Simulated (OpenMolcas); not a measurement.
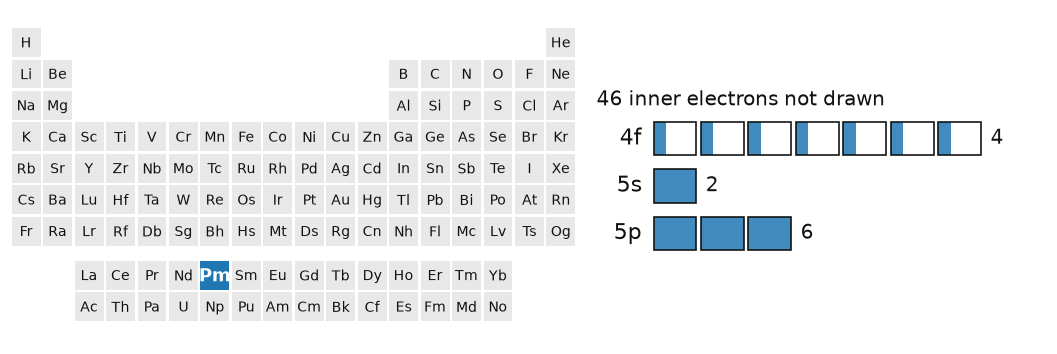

Left, the place of promethium in the periodic table; right, the outer shells of the leading configuration of the lowest level: a box for each of the 2l + 1 orbitals, shaded by the share of the shell that is filled, with the electron count at the right.

## Run report: Pm³⁺, multiconfigurational calculation (part 1 of 2)

- system: Pm³⁺, among 6 point charges of −1 e at 2.78 Å, octahedron (Oh), whose field is part of the energies.
- method: state-averaged CASSCF, active space 4 electrons in the shell 4f, basis ANO-RCC-VDZP, DKH2 scalar Hamiltonian, spin-orbit coupling by RASSI with atomic mean-field integrals (OpenMolcas)

### Log (extracts)
```
--- SEWARD ---
Basis set label: PM.ANO-RCC...7S6P4D2F1G.

      Electronic valence basis set:
      ------------------
      Associated Effective Charge  61.000000 au
      Associated Actual Charge     61.000000 au
      Nuclear Model: Point charge

      Shell  nPrim  nBasis  Cartesian Spherical Contaminant
         s      25       7        X
         p      22       6        X
         d      15       4                 X
         f      11       2                 X
         g       4       1                 X
                  Relativistic Douglas-Kroll-Hess integrals:
                    - DKH order of Hamiltonian: 2
                    - DKH order of Properties : 0
                  Atomic mean-field integrals
--- RASSCF ---
Wave function specifications:
      -----------------------------

      Number of closed shell electrons          54
      Number of electrons in active shells       4
      Max number of holes in RAS1 space          0
      Max nr of electrons in RAS3 space          0
      Number of inactive orbitals               27
      Number of active orbitals                  7
      Number of secondary orbitals              34
      Spin quantum number                      2.0
      State symmetry                             1
Orbital specifications:
      -----------------------

      Symmetry species                           1   2
                                                ag  au
      Frozen orbitals                            0   0
      Inactive orbitals                         15  12
      Active orbitals                            0   7
      RAS1 orbitals                              0   0
      RAS2 orbitals                              0   7
      RAS3 orbitals                              0   0
      Secondary orbitals                        21  13
      Deleted orbitals                           0   0
      Number of basis functions                 36  32
      Number of CSFs                            35
      Number of root(s) required                35
      Iter CI   SX   CI       RASSCF       Energy    max ROT     max BLB   max BLB  Level Ln srch  Step   QN
          iter iter root      energy       change     param      element    value   shift minimum  type update
 Nr of preliminary CI iterations:   1
      Total energies have been shifted. Add               -10000.00 au
        1   1    7    0   -14.11024002    0.00E+00  -1.07E-01*  10  23 2 -2.84E-01*  0.00   0.00    SX    NO
        2   1    7    0   -14.22030450   -1.10E-01* -6.79E-02   13  21 1 -1.33E-01*  0.40   0.00    SX    NO
        3   1    7    0   -14.24769865   -2.74E-02*  3.09E-02   14  22 1  6.13E-02*  0.20   0.00    SX    NO
        4   1    7    0   -14.25249089   -4.79E-03* -1.84E-02   10  18 1 -3.32E-02*  0.30   0.00    SX    NO
        5   1    6    0   -14.25417028   -1.68E-03*  6.12E-03   12  20 1  1.84E-02*  0.24   0.65    QN   YES
        6   1    5    0   -14.25483608   -6.66E-04* -3.46E-04   14  22 1  5.06E-04*  0.26   1.02    QN   YES
        7   1    5    0   -14.25483643   -3.46E-07* -1.78E-04   16  22 2 -6.55E-05   0.26   0.86    QN   YES
        8   1    4    0   -14.25483646   -3.59E-08* -3.08E-05    8  24 2 -3.68E-05   0.26   0.83    QN   YES
        9   1    4    0   -14.25483647   -3.37E-09  -3.33E-06   12  16 2  5.98E-06   0.26   1.06    QN   YES
      Convergence after  9 iterations
       10   1    4    0   -14.25483647   -1.22E-10  -3.33E-06   12  16 2  2.08E-06   0.26   1.06    QN   YES
      Natural orbitals and occupation numbers for root  1
      sym 2:   0.501616   0.794640   0.566837   0.501616   0.566837   0.566837   0.501616
      Natural orbitals and occupation numbers for root  2
      sym 2:   0.449866   0.781163   0.289294   0.823852   0.499995   0.634121   0.521709
      Natural orbitals and occupation numbers for root  3
      sym 2:   0.957379   0.813224   0.454221   0.191962   0.349093   0.661059   0.573063
::    RASSCF root number  1 Total energy: -10014.32425867
::    RASSCF root number  2 Total energy: -10014.32420441
::    RASSCF root number  3 Total energy: -10014.32420441
::    RASSCF root number  4 Total energy: -10014.32420441
::    RASSCF root number  5 Total energy: -10014.32415781
::    RASSCF root number  6 Total energy: -10014.32415781
::    RASSCF root number  7 Total energy: -10014.32415781
::    RASSCF root number  8 Total energy: -10014.32384489
::    RASSCF root number  9 Total energy: -10014.32383319
::    RASSCF root number 10 Total energy: -10014.32383319
::    RASSCF root number 11 Total energy: -10014.32383319
::    RASSCF root number 12 Total energy: -10014.32382815
::    RASSCF root number 13 Total energy: -10014.32382815
::    RASSCF root number 14 Total energy: -10014.25521595
::    RASSCF root number 15 Total energy: -10014.25491720
::    RASSCF root number 16 Total energy: -10014.25491720
::    RASSCF root number 17 Total energy: -10014.25491720
::    RASSCF root number 18 Total energy: -10014.25484501
::    RASSCF root number 19 Total energy: -10014.25462915
::    RASSCF root number 20 Total energy: -10014.25462915
::    RASSCF root number 21 Total energy: -10014.25462915
::    RASSCF root number 22 Total energy: -10014.21577571
::    RASSCF root number 23 Total energy: -10014.21552420
::    RASSCF root number 24 Total energy: -10014.21552420
::    RASSCF root number 25 Total energy: -10014.21552420
::    RASSCF root number 26 Total energy: -10014.21533938
::    RASSCF root number 27 Total energy: -10014.21533938
::    RASSCF root number 28 Total energy: -10014.21488424
::    RASSCF root number 29 Total energy: -10014.21488424
::    RASSCF root number 30 Total energy: -10014.21488424
--- RASSCF ---
Wave function specifications:
      -----------------------------

      Number of closed shell electrons          54
      Number of electrons in active shells       4
      Max number of holes in RAS1 space          0
      Max nr of electrons in RAS3 space          0
      Number of inactive orbitals               27
      Number of active orbitals                  7
      Number of secondary orbitals              34
      Spin quantum number                      1.0
      State symmetry                             1
Orbital specifications:
      -----------------------

      Symmetry species                           1   2
                                                ag  au
      Frozen orbitals                            0   0
      Inactive orbitals                         15  12
      Active orbitals                            0   7
      RAS1 orbitals                              0   0
      RAS2 orbitals                              0   7
      RAS3 orbitals                              0   0
      Secondary orbitals                        21  13
      Deleted orbitals                           0   0
      Number of basis functions                 36  32
      Number of CSFs                           210
      Number of root(s) required               162
      Iter CI   SX   CI       RASSCF       Energy    max ROT     max BLB   max BLB  Level Ln srch  Step   QN
          iter iter root      energy       change     param      element    value   shift minimum  type update
 Nr of preliminary CI iterations:   1
        1   1    0    0-10014.16065420    0.00E+00   0.00E+00   13  26 2 -6.80E-03*  0.00   0.00    SX    NO
      Natural orbitals and occupation numbers for root  1
      sym 2:   0.567795   0.578273   0.583842   0.558140   0.588987   0.571788   0.551175
      Natural orbitals and occupation numbers for root  2
      sym 2:   0.555479   0.597437   0.551569   0.555170   0.565396   0.578269   0.596680
      Natural orbitals and occupation numbers for root  3
      sym 2:   0.567474   0.588500   0.583769   0.551532   0.571643   0.578272   0.558809
::    RASSCF root number  1 Total energy: -10014.24151251
::    RASSCF root number  2 Total energy: -10014.24151251
::    RASSCF root number  3 Total energy: -10014.24151251
::    RASSCF root number  4 Total energy: -10014.24150426
::    RASSCF root number  5 Total energy: -10014.24150426
::    RASSCF root number  6 Total energy: -10014.24150426
::    RASSCF root number  7 Total energy: -10014.24144818
::    RASSCF root number  8 Total energy: -10014.24142605
::    RASSCF root number  9 Total energy: -10014.24142605
::    RASSCF root number 10 Total energy: -10014.24142605
::    RASSCF root number 11 Total energy: -10014.24141480
::    RASSCF root number 12 Total energy: -10014.24141480
::    RASSCF root number 13 Total energy: -10014.24139886
::    RASSCF root number 14 Total energy: -10014.24139886
::    RASSCF root number 15 Total energy: -10014.24139886
::    RASSCF root number 16 Total energy: -10014.21875435
::    RASSCF root number 17 Total energy: -10014.21875435
::    RASSCF root number 18 Total energy: -10014.21875435
::    RASSCF root number 19 Total energy: -10014.21868783
::    RASSCF root number 20 Total energy: -10014.21868783
::    RASSCF root number 21 Total energy: -10014.21827839
::    RASSCF root number 22 Total energy: -10014.21827839
::    RASSCF root number 23 Total energy: -10014.21827839
::    RASSCF root number 24 Total energy: -10014.21814006
::    RASSCF root number 25 Total energy: -10014.21814006
::    RASSCF root number 26 Total energy: -10014.21814006
::    RASSCF root number 27 Total energy: -10014.20994727
::    RASSCF root number 28 Total energy: -10014.20994727
::    RASSCF root number 29 Total energy: -10014.20994727
::    RASSCF root number 30 Total energy: -10014.20975209
--- RASSCF ---
Wave function specifications:
      -----------------------------

      Number of closed shell electrons          54
      Number of electrons in active shells       4
      Max number of holes in RAS1 space          0
      Max nr of electrons in RAS3 space          0
      Number of inactive orbitals               27
      Number of active orbitals                  7
      Number of secondary orbitals              34
      Spin quantum number                      0.0
      State symmetry                             1
Orbital specifications:
      -----------------------

      Symmetry species                           1   2
                                                ag  au
      Frozen orbitals                            0   0
      Inactive orbitals                         15  12
      Active orbitals                            0   7
      RAS1 orbitals                              0   0
      RAS2 orbitals                              0   7
      RAS3 orbitals                              0   0
      Secondary orbitals                        21  13
      Deleted orbitals                           0   0
      Number of basis functions                 36  32
      Number of CSFs                           196
      Number of root(s) required               162
      Iter CI   SX   CI       RASSCF       Energy    max ROT     max BLB   max BLB  Level Ln srch  Step   QN
          iter iter root      energy       change     param      element    value   shift minimum  type update
 Nr of preliminary CI iterations:   1
        1   1    0    0-10014.09083449    0.00E+00   0.00E+00   13  26 2 -1.18E-02*  0.00   0.00    SX    NO
      Natural orbitals and occupation numbers for root  1
      sym 2:   0.679055   0.867666   0.323689   0.726555   0.388351   0.339455   0.675229
      Natural orbitals and occupation numbers for root  2
      sym 2:   0.517185   0.339455   0.808272   0.268257   0.844480   0.625386   0.596966
      Natural orbitals and occupation numbers for root  3
      sym 2:   0.557681   0.316863   0.833054   0.250210   0.839771   0.662655   0.539766
::    RASSCF root number  1 Total energy: -10014.19101463
::    RASSCF root number  2 Total energy: -10014.19101463
::    RASSCF root number  3 Total energy: -10014.19101252
::    RASSCF root number  4 Total energy: -10014.19101252
::    RASSCF root number  5 Total energy: -10014.19101252
::    RASSCF root number  6 Total energy: -10014.19100890
::    RASSCF root number  7 Total energy: -10014.19100890
::    RASSCF root number  8 Total energy: -10014.19100890
::    RASSCF root number  9 Total energy: -10014.19095455
::    RASSCF root number 10 Total energy: -10014.19095455
::    RASSCF root number 11 Total energy: -10014.19095096
::    RASSCF root number 12 Total energy: -10014.19095096
::    RASSCF root number 13 Total energy: -10014.19095096
::    RASSCF root number 14 Total energy: -10014.19094779
::    RASSCF root number 15 Total energy: -10014.19094112
::    RASSCF root number 16 Total energy: -10014.19094112
::    RASSCF root number 17 Total energy: -10014.19094112
::    RASSCF root number 18 Total energy: -10014.17600426
::    RASSCF root number 19 Total energy: -10014.17600426
::    RASSCF root number 20 Total energy: -10014.17589099
::    RASSCF root number 21 Total energy: -10014.17589099
::    RASSCF root number 22 Total energy: -10014.17589099
::    RASSCF root number 23 Total energy: -10014.16490090
::    RASSCF root number 24 Total energy: -10014.16490090
::    RASSCF root number 25 Total energy: -10014.16490090
::    RASSCF root number 26 Total energy: -10014.16426824
::    RASSCF root number 27 Total energy: -10014.16426824
::    RASSCF root number 28 Total energy: -10014.16403934
::    RASSCF root number 29 Total energy: -10014.16403934
::    RASSCF root number 30 Total energy: -10014.16403934
```

(Continued in part 2.) Outcome of the run: converged.

The OpenMolcas run behind this took 65 s (wall time) on one thread of Arm Neoverse V1. Launch command: `OMP_NUM_THREADS=1 MOLCAS_MEM=2252 MOLCAS_PROJECT=a pymolcas a.inp > a.log`. The host was shared with other jobs.
